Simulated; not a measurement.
# Si8HO17: geometry relaxation (part 2 of 3)

Si8HO17 (slab, 26 atoms in the cell); DFT PBE-D3(BJ), scalar-relativistic, plane waves, PAW, PAW set soft_1, spin-polarised; cutoff 420 eV, 2×2×1 k-mesh, Fermi–Dirac smearing of 0.02 eV, collinear spins. The structure derives from an entry of the Crystallography Open Database. The input holds or restrains some coordinates. It belongs to a series of runs on one base structure; here: start relaxed.

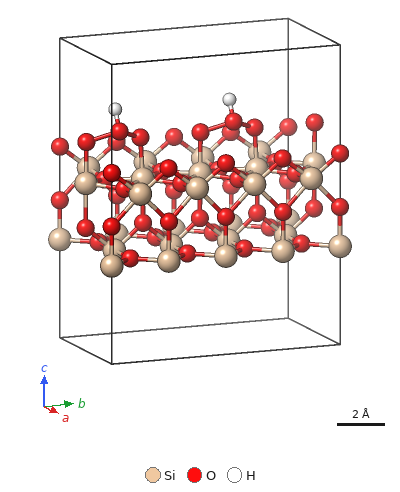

The geometry at step 10 of the log (ball-and-stick view of the 1 × 2 repeat of the cell, with the vacuum cut short, seen slightly off an axis).

## What the program printed, continued
```
relax step   6: F+E_penalty+E_count = -14757.38197939 eV  Δ(F+E_penalty+E_count) = -2.868e-2 eV  max|allowed force component| = 2.495e-1 eV/Å  Δτ_max = 0.0883 Å  (9 SCF iters, dr2 threshold 4.51e-5 eV, accepted)
preconditioner: auto → Resta (q_TF=auto, 2.175 Å⁻¹)  ε∞=2.5  [insulator: Δε(μ)=0.294 eV  Ē_g=15.445 eV  σ=0.020 eV  W_gap=1.00  n_scr=84 (ndim 8)  ℏωp=18.8 eV  f_vac=0.534  D(μ)=0.04/eV (n_scr^D=0)  ε∞_Penn≈2.5  vacuum switching on, ρ_ref=1.7e-2 e/Å³]
spin=Collinear: Resta preconditioning applied to the charge; magnetization (m = ρ↑ − ρ↓) channel mixes plain (no charge-response kernel on spin).
the starting moments were not kept: the SCF closed with an absolute magnetisation of 1.3e-4 μB, where they sum to 1 μB in size (1 site). That is at most 0.1 of that sum. Measured as dr2_m measures the in/out step, that magnetisation stands 8.6e-9 eV from none, at or under the dr2_threshold of 8.6e-6 eV: it is no larger than a step whose dr2_m would equal this threshold.
relax step   7: F+E_penalty+E_count = -14757.41351961 eV  Δ(F+E_penalty+E_count) = -3.154e-2 eV  max|allowed force component| = 7.179e-1 eV/Å  Δτ_max = 0.1952 Å  (10 SCF iters, dr2 threshold 8.59e-6 eV, accepted)
preconditioner: auto → Resta (q_TF=auto, 2.175 Å⁻¹)  ε∞=2.5  [insulator: Δε(μ)=0.286 eV  Ē_g=15.438 eV  σ=0.020 eV  W_gap=1.00  n_scr=84 (ndim 8)  ℏωp=18.8 eV  f_vac=0.534  D(μ)=0.04/eV (n_scr^D=0)  ε∞_Penn≈2.5  vacuum switching on, ρ_ref=1.7e-2 e/Å³]
spin=Collinear: Resta preconditioning applied to the charge; magnetization (m = ρ↑ − ρ↓) channel mixes plain (no charge-response kernel on spin).
the starting moments were not kept: the SCF closed with an absolute magnetisation of 2.0e-4 μB, where they sum to 1 μB in size (1 site). That is at most 0.1 of that sum. Measured as dr2_m measures the in/out step, that magnetisation stands 2.1e-8 eV from none, at or under the dr2_threshold of 9.8e-5 eV: it is no larger than a step whose dr2_m would equal this threshold.
relax step   8: F+E_penalty+E_count = -14757.43119619 eV  Δ(F+E_penalty+E_count) = -1.768e-2 eV  max|allowed force component| = 7.465e-1 eV/Å  Δτ_max = 0.1624 Å  (9 SCF iters, dr2 threshold 9.81e-5 eV, accepted)
preconditioner: auto → Resta (q_TF=auto, 2.175 Å⁻¹)  ε∞=2.5  [insulator: Δε(μ)=0.291 eV  Ē_g=15.526 eV  σ=0.020 eV  W_gap=1.00  n_scr=84 (ndim 8)  ℏωp=18.8 eV  f_vac=0.535  D(μ)=0.04/eV (n_scr^D=0)  ε∞_Penn≈2.5  vacuum switching on, ρ_ref=1.7e-2 e/Å³]
spin=Collinear: Resta preconditioning applied to the charge; magnetization (m = ρ↑ − ρ↓) channel mixes plain (no charge-response kernel on spin).
the starting moments were not kept: the SCF closed with an absolute magnetisation of 2.3e-4 μB, where they sum to 1 μB in size (1 site). That is at most 0.1 of that sum. Measured as dr2_m measures the in/out step, that magnetisation stands 2.7e-8 eV from none, at or under the dr2_threshold of 1.0e-4 eV: it is no larger than a step whose dr2_m would equal this threshold.
relax step   9: F+E_penalty+E_count = -14757.37377464 eV  Δ(F+E_penalty+E_count) = +5.742e-2 eV  max|allowed force component| = 1.328e0 eV/Å  Δτ_max = 0.1032 Å  (8 SCF iters, dr2 threshold 1.00e-4 eV, rejected (line search))
preconditioner: auto → Resta (q_TF=auto, 2.175 Å⁻¹)  ε∞=2.5  [insulator: Δε(μ)=0.287 eV  Ē_g=15.442 eV  σ=0.020 eV  W_gap=1.00  n_scr=84 (ndim 8)  ℏωp=18.8 eV  f_vac=0.534  D(μ)=0.04/eV (n_scr^D=0)  ε∞_Penn≈2.5  vacuum switching on, ρ_ref=1.7e-2 e/Å³]
spin=Collinear: Resta preconditioning applied to the charge; magnetization (m = ρ↑ − ρ↓) channel mixes plain (no charge-response kernel on spin).
the starting moments were not kept: the SCF closed with an absolute magnetisation of 7.5e-6 μB, where they sum to 1 μB in size (1 site). That is at most 0.1 of that sum. Measured as dr2_m measures the in/out step, that magnetisation stands 2.9e-11 eV from none, at or under the dr2_threshold of 1.0e-7 eV: it is no larger than a step whose dr2_m would equal this threshold.
relax step  10: F+E_penalty+E_count = -14757.45086682 eV  Δ(F+E_penalty+E_count) = -1.967e-2 eV  max|allowed force component| = 1.143e-1 eV/Å  Δτ_max = 0.0502 Å  (12 SCF iters, accepted)
preconditioner: auto → Resta (q_TF=auto, 2.175 Å⁻¹)  ε∞=2.5  [insulator: Δε(μ)=0.286 eV  Ē_g=15.463 eV  σ=0.020 eV  W_gap=1.00  n_scr=84 (ndim 8)  ℏωp=18.8 eV  f_vac=0.535  D(μ)=0.05/eV (n_scr^D=0)  ε∞_Penn≈2.5  vacuum switching on, ρ_ref=1.7e-2 e/Å³]
spin=Collinear: Resta preconditioning applied to the charge; magnetization (m = ρ↑ − ρ↓) channel mixes plain (no charge-response kernel on spin).
the starting moments were not kept: the SCF closed with an absolute magnetisation of 3.9e-6 μB, where they sum to 1 μB in size (1 site). That is at most 0.1 of that sum. Measured as dr2_m measures the in/out step, that magnetisation stands 7.5e-12 eV from none, at or under the dr2_threshold of 1.0e-7 eV: it is no larger than a step whose dr2_m would equal this threshold.
relax step  11: F+E_penalty+E_count = -14757.45764117 eV  Δ(F+E_penalty+E_count) = -6.774e-3 eV  max|allowed force component| = 7.441e-2 eV/Å  Δτ_max = 0.0966 Å  (12 SCF iters, accepted)
preconditioner: auto → Resta (q_TF=auto, 2.175 Å⁻¹)  ε∞=2.5  [insulator: Δε(μ)=0.286 eV  Ē_g=15.461 eV  σ=0.020 eV  W_gap=1.00  n_scr=84 (ndim 8)  ℏωp=18.8 eV  f_vac=0.535  D(μ)=0.05/eV (n_scr^D=0)  ε∞_Penn≈2.5  vacuum switching on, ρ_ref=1.7e-2 e/Å³]
spin=Collinear: Resta preconditioning applied to the charge; magnetization (m = ρ↑ − ρ↓) channel mixes plain (no charge-response kernel on spin).
the starting moments were not kept: the SCF closed with an absolute magnetisation of 1.1e-5 μB, where they sum to 1 μB in size (1 site). That is at most 0.1 of that sum. Measured as dr2_m measures the in/out step, that magnetisation stands 5.9e-11 eV from none, at or under the dr2_threshold of 1.0e-7 eV: it is no larger than a step whose dr2_m would equal this threshold.
relax step  12: F+E_penalty+E_count = -14757.45965142 eV  Δ(F+E_penalty+E_count) = -2.010e-3 eV  max|allowed force component| = 1.179e-1 eV/Å  Δτ_max = 0.1023 Å  (11 SCF iters, accepted)
preconditioner: auto → Resta (q_TF=auto, 2.175 Å⁻¹)  ε∞=2.5  [insulator: Δε(μ)=0.286 eV  Ē_g=15.457 eV  σ=0.020 eV  W_gap=1.00  n_scr=84 (ndim 8)  ℏωp=18.8 eV  f_vac=0.534  D(μ)=0.05/eV (n_scr^D=0)  ε∞_Penn≈2.5  vacuum switching on, ρ_ref=1.7e-2 e/Å³]
spin=Collinear: Resta preconditioning applied to the charge; magnetization (m = ρ↑ − ρ↓) channel mixes plain (no charge-response kernel on spin).
the starting moments were not kept: the SCF closed with an absolute magnetisation of 5.6e-6 μB, where they sum to 1 μB in size (1 site). That is at most 0.1 of that sum. Measured as dr2_m measures the in/out step, that magnetisation stands 1.7e-11 eV from none, at or under the dr2_threshold of 1.0e-7 eV: it is no larger than a step whose dr2_m would equal this threshold.
relax step  13: F+E_penalty+E_count = -14757.46001162 eV  Δ(F+E_penalty+E_count) = -3.602e-4 eV  max|allowed force component| = 3.266e-2 eV/Å  Δτ_max = 0.0067 Å  (9 SCF iters, accepted)
```

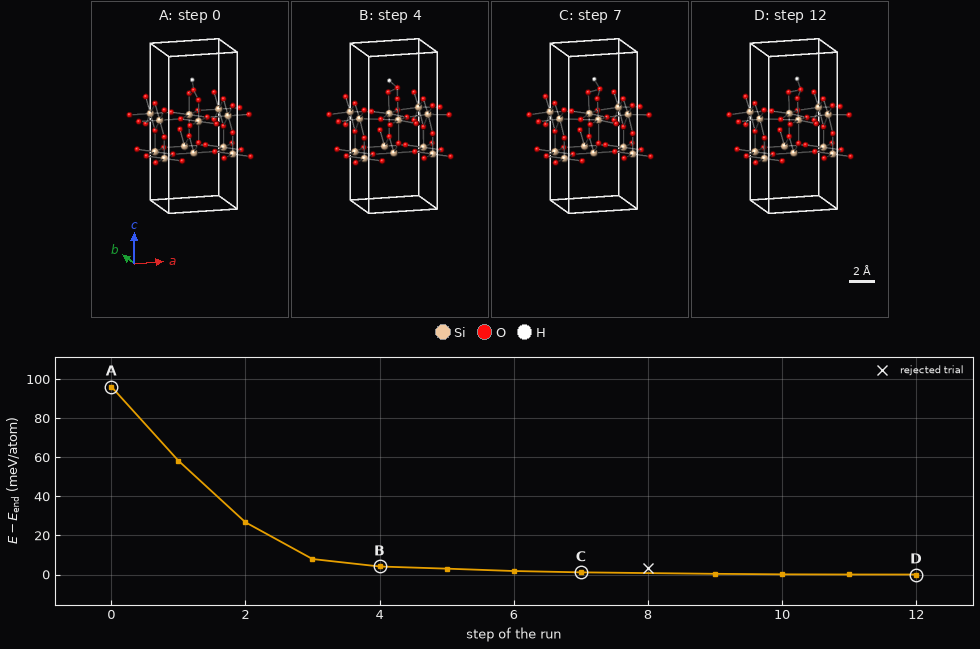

Frames of the restrained relaxation (ball-and-stick view of the cell of the calculation, with the vacuum cut short (origin shifted), with bonded neighbours outside it, seen slightly off an axis) above the curves, on which the letters mark them (the first geometry is step 0 here and step 1 in the log).

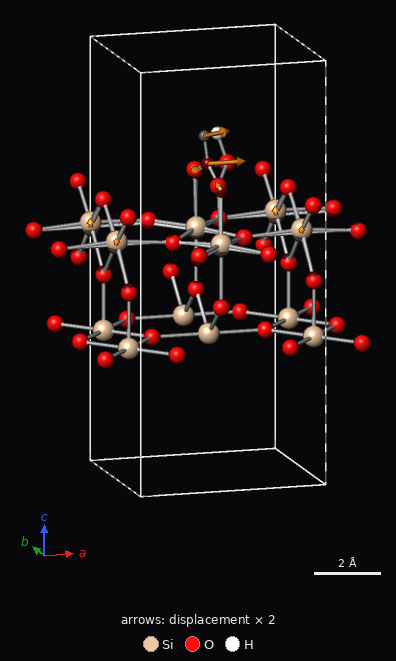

Start (faint) and end (solid) with the displacements as orange arrows, magnified 2 times (ball-and-stick view of the cell of the calculation, with the vacuum cut short (origin shifted), with bonded neighbours outside it, seen slightly off an axis). After 12 geometry steps the energy has fallen by 96.2 meV per atom. The largest force component left free by the constraints goes from 5.1 to 0.033 eV/Å. The line search rejected the trial step at point 8 (counted from 0) and went back. The atom that moves furthest is O25 (0.60 Å). By element the largest moves are O 0.60 Å, H 0.49 Å, Si 0.15 Å. The cell stays as it was. Distances before and after: O5–Si7 1.804 → 1.969 Å, O15–Si20 1.755 → 1.901 Å, O17–Si19 1.804 → 1.948 Å, O3–Si8 1.755 → 1.887 Å. Among the angles that change: O21–O25–H26 126.4° → 97.9°, O9–O25–O21 136.5° → 115.0°, O3–Si20–O15 98.8° → 88.4°. (Atoms are counted from 1 in the order of the input.)

```
Magnetization: 0.0000 μB (67.5000 up, 67.5000 down)
Absolute magnetization: 0.0000 μB (∫|ρ↑−ρ↓|, with the PAW one-centre terms)
Spin contamination: 0.0000 ħ² per cell (⟨S²⟩ above its minimum at these occupations)
Per-site moments (μB) at R_I (Å): [(5.132929375477484e-10, 0.7160369499126813), (-4.166643881358732e-10, 0.7129522478509235), (2.2686754908070276e-9, 0.7160369499126813), (1.9569766396044517e-9, 0.7239780185188845), (-1.9688034065604943e-9, 0.7084306221041035), (-6.462778690771551e-9, 0.7239780185188847), (2.5445814712341873e-8, 0.7183031454047375), (2.9903884348388057e-10, 0.6910469158687251), (-9.117619698040963e-7, 0.6146577415661598), (3.635695593925323e-9, 0.7181466441399014), (6.917028443304964e-9, 0.6892130304175585), (-3.283548681677504e-8, 0.7219105530084002), (5.350991207817453e-10, 0.7159891878405247), (3.487000172542853e-10, 0.7084306221041035), (7.617576443898826e-10, 0.7159891878405247), (5.218877340481227e-9, 0.7239780185188845), (3.5980635384669404e-10, 0.7096058731078946), (-4.156374307887848e-9, 0.7239780185188847), (1.7357791157312605e-8, 0.7181466441399014), (2.865333661756837e-10, 0.6891879363280891), (-4.14395093011084e-7, 0.6077534569123085), (-2.0074057494249273e-8, 0.7206529679825356), (2.5319650831677207e-9, 0.6891879363280891), (-6.802137656416666e-8, 0.7189780957345746), (1.007525662906671e-6, 0.40666142330765914), (-1.634358360220622e-7, 0.40666142330765914)]
Free energy (F): -14757.460012 eV
Harris-Foulkes:  -14757.460012 eV  (|F-HF|=2.00e-11)
Internal energy: -14757.459858 eV  (E = F + TS)
E sigma→0 (E₀):  -14757.459935 eV
Entropy (-TS):   -0.000154 eV (-0.006 meV/atom)
Fermi energy:    1.616651 eV
--- Per-component energies (eV) ---
  E_band       = -1073.782459
  E_kinetic    = 3296.681418
  E_local      = -62332.236216  (includes V_loc(G=0)·N_el)
  E_nonlocal   = 1055.464736
  E_hartree    = 29817.749078
  E_xc         = -1691.877100
  E_vxc        = -1968.052214  (∫ρ·V_xc dr)
  E_paw        = -6867.276004  (= ΣΔE_a)
  E_vpaw       = -761.150596  (= ΣTr[D̂ρ^β])
  E_aug_tail   = 0.012475  (compensation charges beyond the density's cutoff)
  E_ewald      = 21968.038338
  E_disp       = -4.016584  (pairwise vdW)
  E_smearing   = -0.000154  (= −TS)
[...]
  E_closure    = 0.000000  (closes the sum)
  Σ components = -14757.460012   (vs F -14757.460012, Δ=0.00e0)
--- Forces (eV/Å), atoms counted from 1 ---
  atom   1  Si     0.03678425    -0.05446199     6.53282698
  atom   2  Si    -0.04773736     0.01228613    -0.58437076
  atom   3  O      0.00292751    -0.00117696     0.00417870
  atom   4  O     -1.71128089     0.00417393    -2.92465535
  atom   5  O     -0.00103405     0.00115147     0.00885510
  atom   6  O      1.68087839     0.00400716    -2.84379780
  atom   7  Si    -0.00018466     0.00061702    -0.02877602
  atom   8  Si    -0.00902516    -0.00175970    -0.00018860
  atom   9  O      0.00381182     0.01292489     0.00285401
  atom  10  O      0.00184971     0.00096269    -0.01575506
  atom  11  O      0.00016038     0.00109528    -0.00140680
  atom  12  O      0.00760741    -0.00080905     0.00285596
  atom  13  Si     0.03672915     0.05411208     6.51535717
  atom  14  Si     0.00183108    -0.01125669    -0.74967523
  atom  15  O      0.00345756     0.00178227     0.00625060
  atom  16  O     -1.67312307    -0.00425866    -2.99458443
  atom  17  O     -0.00086091    -0.00188153    -0.01129761
  atom  18  O      1.67512958    -0.00405202    -2.94725588
  atom  19  Si    -0.00271045    -0.00188569     0.03265606
  atom  20  Si    -0.00269151     0.00036527    -0.01128505
  atom  21  O     -0.00536907     0.00426559    -0.00101120
  atom  22  O      0.01018420    -0.00011926    -0.00591472
  atom  23  O      0.00003454    -0.00128978     0.00381258
  atom  24  O     -0.00644094     0.00026963    -0.00444681
  atom  25  O      0.00629872    -0.02482649    -0.00054977
  atom  26  H     -0.00722613     0.00975888     0.01532306
  max |Σ_I F_I| component: 5.52e-6 eV/Å
--- Relaxed structure (13 steps of the walk, 12 accepted, 0 SCFs on fresh bases) ---
  F+E_penalty+E_count = -14757.46001162 eV   max|allowed force component| = 3.266e-2 eV/Å
  atoms:
    - { symbol: Si, position: [0.0, 0.0, 0.059701399999999995] }
    - { symbol: Si, position: [0.49999999999999994, 0.24999999999999997, 0.059701399999999995] }
    - { symbol: O, position: [0.0012744899535908688, -0.0014041982931642587, 0.16333195966505953] }
    - { symbol: O, position: [0.19389999999999996, 0.24999999999999997, 0.059701399999999995] }
    - { symbol: O, position: [0.4993580857183515, -0.0013300450279588858, 0.12492143826624662] }
    - { symbol: O, position: [0.8060999999999999, 0.24999999999999997, 0.059701399999999995] }
    - { symbol: Si, position: [0.5007520320134189, 0.0013671849093483813, 0.2424632122018128] }
    - { symbol: Si, position: [0.0024702349765171596, 0.24997060182159417, 0.2427035043810254] }
    - { symbol: O, position: [0.4876734580901386, 0.015415809286021489, 0.35056648984531863] }
    - { symbol: O, position: [0.6912156787871782, 0.24986675317822038, 0.23423359696897264] }
    - { symbol: O, position: [0.9978073036340722, 0.001859491804059168, 0.3041068774385947] }
    - { symbol: O, position: [0.30842801792442703, 0.24989060289994652, 0.23294025354431036] }
    - { symbol: Si, position: [0.0, 0.49999999999999994, 0.059701399999999995] }
    - { symbol: Si, position: [0.49999999999999994, 0.7499999999999999, 0.059701399999999995] }
    - { symbol: O, position: [0.0012560687988742848, 0.5013810274387768, 0.16332510625685726] }
    - { symbol: O, position: [0.19389999999999996, 0.7499999999999999, 0.059701399999999995] }
    - { symbol: O, position: [0.49934511453156905, 0.5013896846443582, 0.1252114171256446] }
    - { symbol: O, position: [0.8060999999999999, 0.7499999999999999, 0.059701399999999995] }
    - { symbol: Si, position: [0.5008161618687167, 0.49862261465900004, 0.24152336789263623] }
    - { symbol: Si, position: [-0.0026340905390523904, 0.7500450848499293, 0.2446782148347186] }
    - { symbol: O, position: [0.4871715031278101, 0.48433487459147273, 0.3502513640567489] }
    - { symbol: O, position: [0.6904856112565232, 0.7500834695561127, 0.2364183648398549] }
    - { symbol: O, position: [0.9977680950258121, 0.49815639932687145, 0.3040689418461505] }
    - { symbol: O, position: [0.31149778630400476, 0.7500229017618913, 0.24148450781168704] }
    - { symbol: O, position: [0.6009848970282327, 0.2520575409579075, 0.37619168252138546] }
    - { symbol: H, position: [0.5472168436832011, 0.25090341564257596, 0.43192447794749556] }
```

## Trajectory as extended XYZ (Å, eV, eV/Å), 8 of the 13 frames kept, from step=1 to step=13
```
26
Lattice="5.8926 0.0000 0.0000 0.0000 5.3290 0.0000 0.0000 0.0000 16.7500" Properties=species:S:1:pos:R:3:forces:R:3 step=1 energy=-14754.95786
Si    0.0000    0.0000    1.0000    0.0002   0.0022   4.9502
Si    2.9463    1.3322    1.0000    0.0004  -0.0017  -0.3336
O     0.0000    0.0000    2.8037   -0.0041  -0.0406  -3.5186
O     1.1426    1.3322    1.0000   -1.3394  -0.0004  -2.0182
O     2.9463    0.0000    2.1426    0.0020  -0.0145  -1.3326
O     4.7500    1.3322    1.0000    1.3398  -0.0003  -2.0190
Si    2.9463    0.0000    3.9463   -0.0193   0.1344   1.7873
Si    0.0000    1.3322    3.9463   -0.0056   0.0241   4.9900
O     2.9463    0.0000    5.7500   -0.1328   0.4226  -0.4291
O     4.0889    1.3322    3.9463   -0.5281   0.0652  -0.8811
O     5.8926    0.0000    5.0889    0.0122   0.0241  -1.3856
O     1.8037    1.3322    3.9463    0.5265   0.0651  -0.8837
Si    0.0000    2.6645    1.0000    0.0002  -0.0022   4.9537
Si    2.9463    3.9968    1.0000   -0.0010   0.0018  -0.3456
O     0.0000    2.6645    2.8037   -0.0031   0.0428  -3.5302
O     1.1426    3.9968    1.0000   -1.3374   0.0009  -2.0182
O     2.9463    2.6645    2.1426    0.0017   0.0205  -1.3254
O     4.7500    3.9968    1.0000    1.3369   0.0009  -2.0179
Si    2.9463    2.6645    3.9463   -0.0334  -0.1181   1.2593
Si    0.0000    3.9968    3.9463    0.0197  -0.0250   5.1207
O     2.9463    2.6645    5.7500   -0.3814   1.6415  -0.1913
O     4.0889    3.9968    3.9463   -0.8822  -0.0742  -0.5001
O     5.8926    2.6645    5.0889    0.0100  -0.0318  -1.3841
O     1.8037    3.9968    3.9463    0.8655  -0.0512  -0.5534
O     2.9496    1.4225    6.2800    1.0097  -3.2175   1.6259
H     2.7628    1.1878    7.2100   -0.4569   1.1311  -0.0199
```

Timing: the PBE-D3(BJ) relaxation behind this (26 atoms in its input) needed 2.9 min on 2 threads of Arm Neoverse V2, with a peak memory of 1 GiB. Command: `dft run input.yaml --threads 2 --pin off --max-ram 5120MiB --backend cpu --events-out ev --progress --plain --runs-dir out`. The host was shared, so the time is rough. The program was a development build.
